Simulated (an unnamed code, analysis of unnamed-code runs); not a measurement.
# Migration in TeO2 (P4_12_12): V_O hop (2.6 Å), charge +2

Aim: the barrier of one jump in TeO2 (P4_12_12) at charge +2: V_O hop (2.6 Å). The model is a cell of 48 host atoms with 1 O taken out; O is the atom that moves.

Method: plane-wave PAW DFT, LDA; nudged elastic band between two relaxed defect structures at fixed charge in a uniform background, in the unnamed code.

### 1. The structure

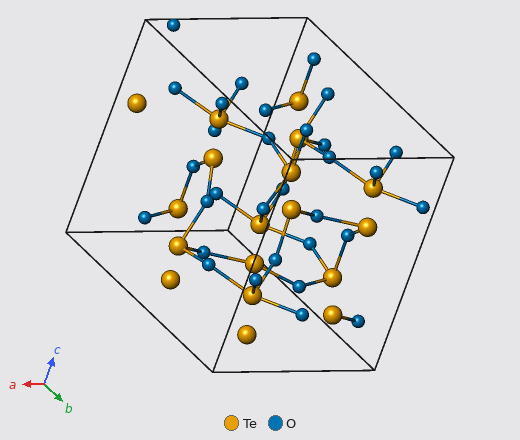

Start, viewed slightly off an axis; tellurium orange, oxygen blue. Bonds to atoms that aren't drawn are left out. Some periodic images of atoms are drawn too.

The cell holds 47 atoms: 16 Te and 31 O. Cell: a = 9.969 Å, b = 9.969 Å, c = 9.969 Å, α = 123.2°, β = 123.2°, γ = 84.6°. It derives from TeO2 (space group P4_12_12). Nearest the centre at fractional (0.379, 0.252, 0.317): O33 at 1.31 Å, Te9 at 1.52 Å, O29 at 2.52 Å, Te1 at 2.74 Å, O19 at 2.87 Å, O45 at 2.93 Å, Te3 at 3.07 Å, Te13 at 3.20 Å. The cell carries charge +2.

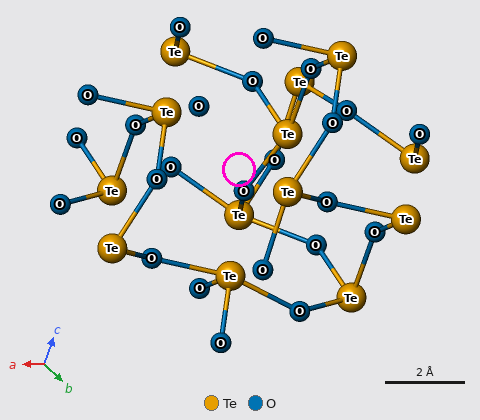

The atoms within 5 Å of the centre. A ring marks the middle of the ideal hop wherever no atom is near it. Bonds to atoms that aren't drawn are left out.

The cell's shortest repeat is 9.5 Å.

### 2. Relaxation of the start point, charge +2

A barrier is counted from a minimum, so both ends are relaxed first. Small random displacements break the symmetry of the ideal sites, so that the defect can distort if it gains by it. The charge of +2 is set by the electron count, and a uniform background keeps the cell neutral.

Contents of qp2.start/input.yaml:

```yaml
crystal:
  lattice:
    - [-4.74415802, 4.74415802, 7.37272066]
    - [4.74415802, -4.74415802, 7.37272066]
    - [4.74415802, 4.74415802, -7.37272066]
  atoms:
    - { symbol: Te, position: [0.24350387, 0.24350387, 0.98700774] }
    - { symbol: Te, position: [0.24350387, 0.74350387, 0.48700774] }
    - { symbol: Te, position: [0.74350387, 0.24350387, 0.48700774] }
    - { symbol: Te, position: [0.74350387, 0.74350387, 0.98700774] }
    - { symbol: Te, position: [0.11850387, 0.13149613, 0.5] }
    - { symbol: Te, position: [0.11850387, 0.63149613, 0.0] }
    - { symbol: Te, position: [0.61850387, 0.13149613, 0.0] }
    - { symbol: Te, position: [0.61850387, 0.63149613, 0.5] }
    - { symbol: Te, position: [0.38149613, 0.36850387, 0.5] }
    - { symbol: Te, position: [0.38149613, 0.86850387, 0.0] }
    - { symbol: Te, position: [0.88149613, 0.36850387, 0.0] }
    - { symbol: Te, position: [0.88149613, 0.86850387, 0.5] }
    - { symbol: Te, position: [0.00649613, 0.00649613, 0.01299226] }
    - { symbol: Te, position: [0.00649613, 0.50649613, 0.51299226] }
    - { symbol: Te, position: [0.50649613, 0.00649613, 0.51299226] }
    - { symbol: Te, position: [0.50649613, 0.50649613, 0.01299226] }
    - { symbol: O, position: [0.08332441, 0.02916877, 0.80609802] }
    - { symbol: O, position: [0.08332441, 0.52916877, 0.30609802] }
    - { symbol: O, position: [0.58332441, 0.02916877, 0.30609802] }
    - { symbol: O, position: [0.58332441, 0.52916877, 0.80609802] }
    - { symbol: O, position: [0.47307075, 0.02722639, 0.69390198] }
    - { symbol: O, position: [0.47307075, 0.52722639, 0.19390198] }
    - { symbol: O, position: [0.97307075, 0.02722639, 0.19390198] }
    - { symbol: O, position: [0.97307075, 0.52722639, 0.69390198] }
    - { symbol: O, position: [0.22277361, 0.27692925, 0.80609802] }
    - { symbol: O, position: [0.22277361, 0.77692925, 0.30609802] }
    - { symbol: O, position: [0.72277361, 0.27692925, 0.30609802] }
    - { symbol: O, position: [0.72277361, 0.77692925, 0.80609802] }
    - { symbol: O, position: [0.40222639, 0.20832441, 0.55415564] }
    - { symbol: O, position: [0.40222639, 0.70832441, 0.05415564] }
    - { symbol: O, position: [0.90222639, 0.20832441, 0.05415564] }
    - { symbol: O, position: [0.90222639, 0.70832441, 0.55415564] }
    - { symbol: O, position: [0.22083123, 0.16667559, 0.19390198] }
    - { symbol: O, position: [0.22083123, 0.66667559, 0.69390198] }
    - { symbol: O, position: [0.72083123, 0.16667559, 0.69390198] }
    - { symbol: O, position: [0.72083123, 0.66667559, 0.19390198] }
    - { symbol: O, position: [0.04167559, 0.34777361, 0.94584436] }
    - { symbol: O, position: [0.04167559, 0.84777361, 0.44584436] }
    - { symbol: O, position: [0.54167559, 0.84777361, 0.94584436] }
    - { symbol: O, position: [0.15192925, 0.34583123, 0.55415564] }
    - { symbol: O, position: [0.15192925, 0.84583123, 0.05415564] }
    - { symbol: O, position: [0.65192925, 0.34583123, 0.05415564] }
    - { symbol: O, position: [0.65192925, 0.84583123, 0.55415564] }
    - { symbol: O, position: [0.40416877, 0.09807075, 0.94584436] }
    - { symbol: O, position: [0.40416877, 0.59807075, 0.44584436] }
    - { symbol: O, position: [0.90416877, 0.09807075, 0.44584436] }
    - { symbol: O, position: [0.90416877, 0.59807075, 0.94584436] }
total_charge: 2
basis:
  ecutwfc: 420
  xc_grid: 2
hamiltonian:
  xc: lda
kpoints:
  mp_grid: { grid: [1, 1, 1], shift: [0.25, 0.25, 0.25] }
scf:
  occupations: { method: fixed }
  max_iter: 60
output:
  forces: true
relax:
  f_tol: 0.02
  max_steps: 70
  random_displacement: { amplitude: 0.03, seed: 8425 }
```

On the command line:

```bash
> dft run input.yaml --threads 8 --pin off --max-ram 14131MiB --backend cpu --events-out ev --progress --plain --runs-dir out
```

Numbers of over 12 decimals in the logs are rounded to 6 here.

What it wrote:

```text
[... repeated set-up lines and file paths are left out, and long positions are rounded to six places ...]
The last accepted step is kept in <dir> (removed where the run ends without a failure and the disk answers)
Engine: dft, aarch64-unknown-linux-gnu
Pseudopotentials: kind: paw
Pseudopotential: Te, paw, valence charge 16, recommended cutoff 420 eV (normal), Te.paw
Pseudopotential: O, paw, valence charge 6, recommended cutoff 420 eV (normal), O.paw
Functional definition: SPW92
  exchange = slater_x
  correlation = pw_c
Crystal: 47 atoms, lattice volume = 663.752 Å³
Basis set: ecut = 420 eV, 13009 PW (Γ), exchange–correlation on 144×144×144 points (8 copies of the dense FFT grid, shifted against one another)
Bands: 267, of which v1, the nominal top of the filled ones, is band 220 counted from 1 (219 counted from 0)
Symmetry: 1 space group operations
k-points: 1
Non-local potential: Te, projectors of the file, l = 0: 2, l = 1: 2, l = 2: 2, l = 3: 2
Non-local potential: O, projectors of the file, l = 0: 2, l = 1: 2, l = 2: 1
PAW form: soft (Blöchl's): semilocal exchange-correlation on the pseudo side does not see the compensation charge
PAW frozen core: Te, regenerated for the run's functional, and the local potential with it (the file was generated under x = pbe(κ = 0.804, μ = 0.219515), c = pbe(β = 0.066725))
PAW frozen core: O, regenerated for the run's functional, and the local potential with it (the file was generated under x = pbe(κ = 0.804, μ = 0.219515), c = pbe(β = 0.066725))
PAW one-centre angular grid: Te, 590 points (default); XC on 64 Gauss nodes
PAW one-centre angular grid: O, 110 points (default); XC on 64 Gauss nodes
Initial density: superposition of atomic densities (neutral atoms scaled as one to the charged cell's electrons: chi_scale 0, normalization atom), corrected by the library's trained network
Initial wavefunctions: pseudopotential atomic-orbital guess
Functional: x = slater, c = lda
SCF iter   1: F=—  HF=-126436.171211 eV  |F-HF|=—  |Δ(HF+E_count)|=         —  Δρ=1.48e-2  dr2=3.71e0  ethr=1.77e-3  ⟨swp⟩=5.0  Hψ=893  notcnv=0  defer=45
preconditioner: auto → Resta (q_TF=auto, 2.548 Å⁻¹)  ε∞=4.9  [insulator: Δε(μ)=1.124 eV  Ē_g=12.282 eV  n_scr=176 (ndim 8)  ℏωp=24.1 eV  f_vac=0.038  ε∞_Penn≈4.9]
SCF iter   2: F=—  HF=-126435.284530 eV  |F-HF|=—  |Δ(HF+E_count)|=   8.87e-1  Δρ=7.25e-3  dr2=8.03e-1  ethr=8.43e-4  ⟨swp⟩=3.0  Hψ=298  notcnv=0  defer=45
SCF iter   3: F=—  HF=-126435.090986 eV  |F-HF|=—  |Δ(HF+E_count)|=   1.94e-1  Δρ=4.68e-3  dr2=1.63e-1  ethr=1.82e-4  ⟨swp⟩=3.0  Hψ=339  notcnv=0  defer=45
SCF iter   4: F=—  HF=-126435.059161 eV  |F-HF|=—  |Δ(HF+E_count)|=   3.18e-2  Δρ=1.82e-3  dr2=2.44e-2  ethr=3.71e-5  ⟨swp⟩=3.0  Hψ=503  notcnv=0  defer=45
SCF iter   5: F=—  HF=-126435.057521 eV  |F-HF|=—  |Δ(HF+E_count)|=   1.64e-3  Δρ=1.62e-3  dr2=2.32e-2  ethr=5.54e-6  ⟨swp⟩=3.0  Hψ=368  notcnv=0  defer=45
SCF iter   6: F=—  HF=-126435.053818 eV  |F-HF|=—  |Δ(HF+E_count)|=   3.70e-3  Δρ=3.04e-4  dr2=1.44e-3  ethr=5.27e-6  ⟨swp⟩=2.0  Hψ=321  notcnv=0  defer=45
SCF iter   7: F=—  HF=-126435.054009 eV  |F-HF|=—  |Δ(HF+E_count)|=   1.91e-4  Δρ=2.49e-4  dr2=5.90e-4  ethr=3.27e-7  ⟨swp⟩=2.0  Hψ=487  notcnv=0  defer=43
SCF iter   8: F=—  HF=-126435.053942 eV  |F-HF|=—  |Δ(HF+E_count)|=   6.69e-5  Δρ=9.76e-5  dr2=8.87e-5  ethr=1.34e-7  ⟨swp⟩=2.0  Hψ=335  notcnv=0  defer=43
SCF iter   9: F=—  HF=-126435.053933 eV  |F-HF|=—  |Δ(HF+E_count)|=   9.14e-6  Δρ=3.06e-5  dr2=1.17e-5  ethr=2.02e-8  ⟨swp⟩=2.0  Hψ=335  notcnv=0  defer=43
SCF iter  10: F=-126435.053931 eV  HF=-126435.053932 eV  |F-HF|=1.45e-6  |Δ(HF+E_count)|=   4.83e-7  Δρ=1.85e-5  dr2=2.40e-6  ethr=2.27e-9  ⟨swp⟩=4.0  Hψ=724  notcnv=0
SCF 1 converged in 10 iterations: F = -126435.053931 eV  dr2 = 2.40e-6
  greatest PAW one-centre occupation: 1.000 electrons in one spin orbital (limit 2), on the Te atom at site 1 (counted from 0), in its partial waves of l = 2
relax step   1: F+E_penalty+E_count = -126435.05393059 eV  Δ(F+E_penalty+E_count) = +0.000e0 eV  max|allowed force component| = 1.553e0 eV/Å  Δτ_max = 0.0000 Å  (10 SCF iters, dr2 threshold 1.00e-5 eV, accepted)
[... the SCF cycles and remarks between the steps are left out from here to the last step ...]
relax step   2: F+E_penalty+E_count = -126436.02658277 eV  Δ(F+E_penalty+E_count) = -9.727e-1 eV  max|allowed force component| = 1.133e0 eV/Å  Δτ_max = 0.1975 Å  (7 SCF iters, dr2 threshold 1.00e-4 eV, accepted)
relax step   3: F+E_penalty+E_count = -126436.47167099 eV  Δ(F+E_penalty+E_count) = -4.451e-1 eV  max|allowed force component| = 8.545e-1 eV/Å  Δτ_max = 0.1961 Å  (7 SCF iters, dr2 threshold 8.02e-5 eV, accepted)
relax step   4: F+E_penalty+E_count = -126436.71665460 eV  Δ(F+E_penalty+E_count) = -2.450e-1 eV  max|allowed force component| = 4.203e-1 eV/Å  Δτ_max = 0.1313 Å  (6 SCF iters, dr2 threshold 1.00e-4 eV, accepted)
relax step   5: F+E_penalty+E_count = -126436.75394719 eV  Δ(F+E_penalty+E_count) = -3.729e-2 eV  max|allowed force component| = 4.158e-1 eV/Å  Δτ_max = 0.1715 Å  (7 SCF iters, dr2 threshold 4.27e-5 eV, accepted)
relax step   6: F+E_penalty+E_count = -126436.78836105 eV  Δ(F+E_penalty+E_count) = -3.441e-2 eV  max|allowed force component| = 2.173e-1 eV/Å  Δτ_max = 0.1395 Å  (7 SCF iters, dr2 threshold 4.18e-5 eV, accepted)
relax step   7: F+E_penalty+E_count = -126436.80306361 eV  Δ(F+E_penalty+E_count) = -1.470e-2 eV  max|allowed force component| = 2.763e-1 eV/Å  Δτ_max = 0.2000 Å  (7 SCF iters, dr2 threshold 1.29e-5 eV, accepted)
relax step   8: F+E_penalty+E_count = -126436.83499120 eV  Δ(F+E_penalty+E_count) = -3.193e-2 eV  max|allowed force component| = 8.759e-2 eV/Å  Δτ_max = 0.1009 Å  (6 SCF iters, dr2 threshold 2.08e-5 eV, accepted)
relax step   9: F+E_penalty+E_count = -126436.83761471 eV  Δ(F+E_penalty+E_count) = -2.624e-3 eV  max|allowed force component| = 5.903e-2 eV/Å  Δτ_max = 0.0156 Å  (7 SCF iters, dr2 threshold 7.71e-7 eV, accepted)
SCF iter   1: F=—  HF=-126436.838920 eV  |F-HF|=—  |Δ(HF+E_count)|=         —  Δρ=8.83e-4  dr2=1.77e-3  ethr=4.56e-6  ⟨swp⟩=3.0  Hψ=446  notcnv=0  defer=45
SCF iter   2: F=—  HF=-126436.838565 eV  |F-HF|=—  |Δ(HF+E_count)|=   3.55e-4  Δρ=4.45e-4  dr2=4.73e-4  ethr=4.03e-7  ⟨swp⟩=2.0  Hψ=364  notcnv=0  defer=45
SCF iter   3: F=—  HF=-126436.838485 eV  |F-HF|=—  |Δ(HF+E_count)|=   8.05e-5  Δρ=1.54e-4  dr2=1.43e-4  ethr=1.08e-7  ⟨swp⟩=2.0  Hψ=431  notcnv=0  defer=42
SCF iter   4: F=—  HF=-126436.838471 eV  |F-HF|=—  |Δ(HF+E_count)|=   1.35e-5  Δρ=4.24e-5  dr2=1.12e-5  ethr=3.25e-8  ⟨swp⟩=2.0  Hψ=354  notcnv=0  defer=42
SCF iter   5: F=—  HF=-126436.838775 eV  |F-HF|=—  |Δ(HF+E_count)|=   3.04e-4  Δρ=1.29e-5  dr2=1.12e-6  ethr=2.56e-9  ⟨swp⟩=2.0  Hψ=318  notcnv=0  defer=42
SCF iter   6: F=—  HF=-126436.838775 eV  |F-HF|=—  |Δ(HF+E_count)|=   1.94e-9  Δρ=9.31e-6  dr2=5.06e-7  ethr=2.55e-10  ⟨swp⟩=2.0  Hψ=365  notcnv=0  defer=42
SCF iter   7: F=-126436.838775 eV  HF=-126436.838775 eV  |F-HF|=2.33e-10  |Δ(HF+E_count)|=   7.82e-8  Δρ=1.78e-6  dr2=1.98e-8  ethr=2.27e-11  ⟨swp⟩=3.0  Hψ=977  notcnv=0
SCF 10 converged in 7 iterations: F = -126436.838775 eV  dr2 = 1.98e-8
relax step  10: F+E_penalty+E_count = -126436.83877511 eV  Δ(F+E_penalty+E_count) = -1.160e-3 eV  max|allowed force component| = 1.375e-2 eV/Å  Δτ_max = 0.0081 Å  (7 SCF iters, accepted)
SCF converged after 7 iterations
Free energy (F): -126436.838775 eV
Harris-Foulkes:  -126436.838775 eV  (|F-HF|=2.33e-10)
Internal energy: -126436.838775 eV  (E = F + TS)
E sigma→0 (E₀):  -126436.838775 eV
Fermi energy:    8.617233 eV
--- Per-component energies (eV) ---
  E_band       = -4139.799065
  E_kinetic    = 8307.024314
  E_local      = -29136.156488  (includes V_loc(G=0)·N_el)
  E_nonlocal   = -3332.198971
  E_hartree    = 15912.852171
  E_xc         = -4210.289136
  E_vxc        = -4544.159106  (∫ρ·V_xc dr)
  E_paw        = -76721.719514  (= ΣΔE_a)
  E_vpaw       = -7260.088482  (= ΣTr[D̂ρ^β])
  E_aug_tail   = 0.073802  (compensation charges beyond the density's cutoff)
  E_ewald      = -37270.288099
  E_core_change = 13.863145  (= ΣΔE_core)
  E_smearing   = -0.000000  (= −TS)
  E_closure    = 0.000000  (closes the sum)
  E_deformation_potential = 31.301379  (in the stress; not in F)
  Σ components = -126436.838775   (vs F -126436.838775, Δ=0.00e0)
--- Forces (eV/Å), atoms counted from 1 ---
  atom   1  Te     0.00196688    -0.00378559     0.00721103
  atom   2  Te    -0.00458130     0.00020719    -0.00453422
  atom   3  Te    -0.00488593    -0.00524571    -0.00484627
  [... 5 atoms left out ...]
  atom   9  Te     0.00418006    -0.00642387     0.00414415
  [... 3 atoms left out ...]
  atom  13  Te     0.00030713    -0.00263805    -0.00043637
  [... 5 atoms left out ...]
  atom  19  O      0.00138447     0.00330396     0.00228510
  atom  20  O      0.00221505    -0.00601604    -0.00003760
  [... 8 atoms left out ...]
  atom  29  O     -0.00983100     0.00548610     0.00256823
  [... 3 atoms left out ...]
  atom  33  O     -0.00329092     0.00550966     0.00028815
  [... 10 atoms left out ...]
  atom  44  O     -0.00437115     0.00168412     0.00012657
  atom  45  O     -0.00714401     0.00574500     0.00300007
  [... 2 atoms left out ...]
  max |Σ_I F_I| component: 1.07e-5 eV/Å
--- Relaxed structure (10 steps of the walk, 10 accepted, 0 SCFs on fresh bases) ---
  F+E_penalty+E_count = -126436.83877511 eV   max|allowed force component| = 1.375e-2 eV/Å
  atoms:
    - { symbol: Te, position: [0.241536, 0.242500, 0.980525] }
    - { symbol: Te, position: [0.247281, 0.743532, 0.487635] }
    - { symbol: Te, position: [0.764136, 0.246766, 0.490490] }
    [... 5 atoms left out ...]
    - { symbol: Te, position: [0.336170, 0.364394, 0.507714] }
    [... 3 atoms left out ...]
    - { symbol: Te, position: [0.006649, 0.005331, 0.015024] }
    [... 5 atoms left out ...]
    - { symbol: O, position: [0.574520, 0.056881, 0.312447] }
    - { symbol: O, position: [0.580418, 0.521239, 0.784593] }
    [... 8 atoms left out ...]
    - { symbol: O, position: [0.406053, 0.212706, 0.574112] }
    [... 3 atoms left out ...]
    - { symbol: O, position: [0.224831, 0.170764, 0.216191] }
    [... 10 atoms left out ...]
    - { symbol: O, position: [0.394570, 0.092650, 0.927358] }
    - { symbol: O, position: [0.397225, 0.593769, 0.436178] }
    [... 2 atoms left out ...]
```

Run time: 36 s. Hardware: 8 threads of Arm Neoverse V2, shared host; peak memory 1.2 GiB; 4.4 min of CPU time.

Step by step:

```
step  energy less that of the first step (eV)  largest force component (eV/Å)
   1                                   0.0000                          1.5532
   2                                  -0.9727                          1.1330
   3                                  -1.4177                          0.8545
   4                                  -1.6627                          0.4203
   5                                  -1.7000                          0.4158
   6                                  -1.7344                          0.2173
   7                                  -1.7491                          0.2763
   8                                  -1.7811                          0.0876
   9                                  -1.7837                          0.0590
  10                                  -1.7848                          0.0138
```

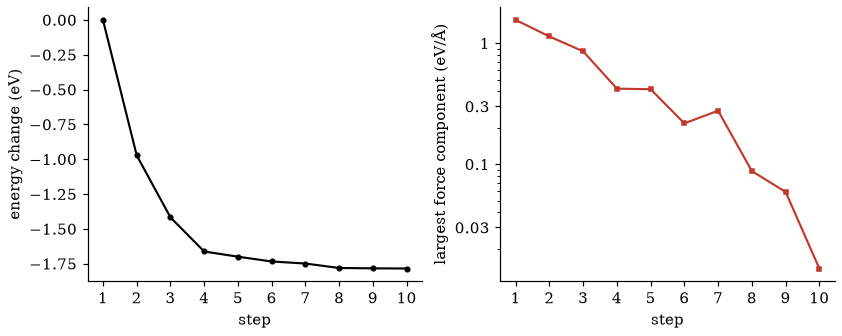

Energy and largest force along the relaxation.

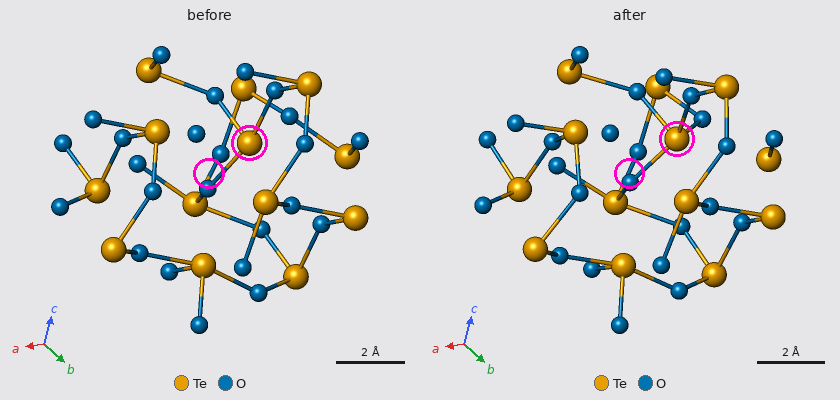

Before and after: the atoms that start within 5 Å of the centre. Te9, which moves most, is ringed if it is among them. A ring with no atom in it marks the middle of the ideal hop. Bonds to atoms that aren't drawn are left out.

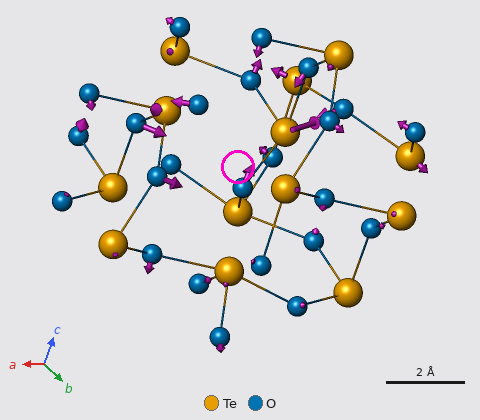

Displacements in the relaxation from the typed sites near the centre, exaggerated; the longest in the cell stands for 0.51 Å. A ring marks the middle of the ideal hop wherever no atom is near it. Bonds to atoms that aren't drawn are left out.

The atoms that moved most (Å, from the sites as typed, ahead of the random displacement):

```
atom      dx      dy      dz  length
 Te9   0.233  -0.158  -0.420   0.506
 O19   0.204  -0.142   0.094   0.266
 O40  -0.195   0.035   0.087   0.217
 O27   0.140  -0.155  -0.042   0.213
 O24  -0.180   0.092  -0.007   0.202
 Te3  -0.065   0.100   0.152   0.193
 O30   0.102   0.141   0.075   0.190
 Te5  -0.140   0.104  -0.075   0.189
```

Neighbours of O33 at the end:

```
atom  distance (Å)
Te13         1.938
 Te9         2.035
 O41         2.689
 O31         2.760
 O29         2.762
 O17         2.862
 O23         2.886
 Te1         2.889
```

Among the atoms that came to bonding distance: O40–Te9 2.00 Å (from 2.68).

This step gave:

* free energy: -126436.8388 eV
* largest move from the ideal geometry of this structure, a common shift of the far atoms taken out: 0.5142 Å

The relaxation gained 1.785 eV and ended with a largest force component of 0.014 eV/Å.

[end of part 1 of 3]

[Logs are printed without paths, hosts, clocks, repeated set-up lines and the standing remarks that a program may print on its own settings, such as how far it seeks lower states.]

[Hosts, paths, dates, database ids (printed as entryN), source tags and the programs' standing remarks are cut or masked in the printed files.]
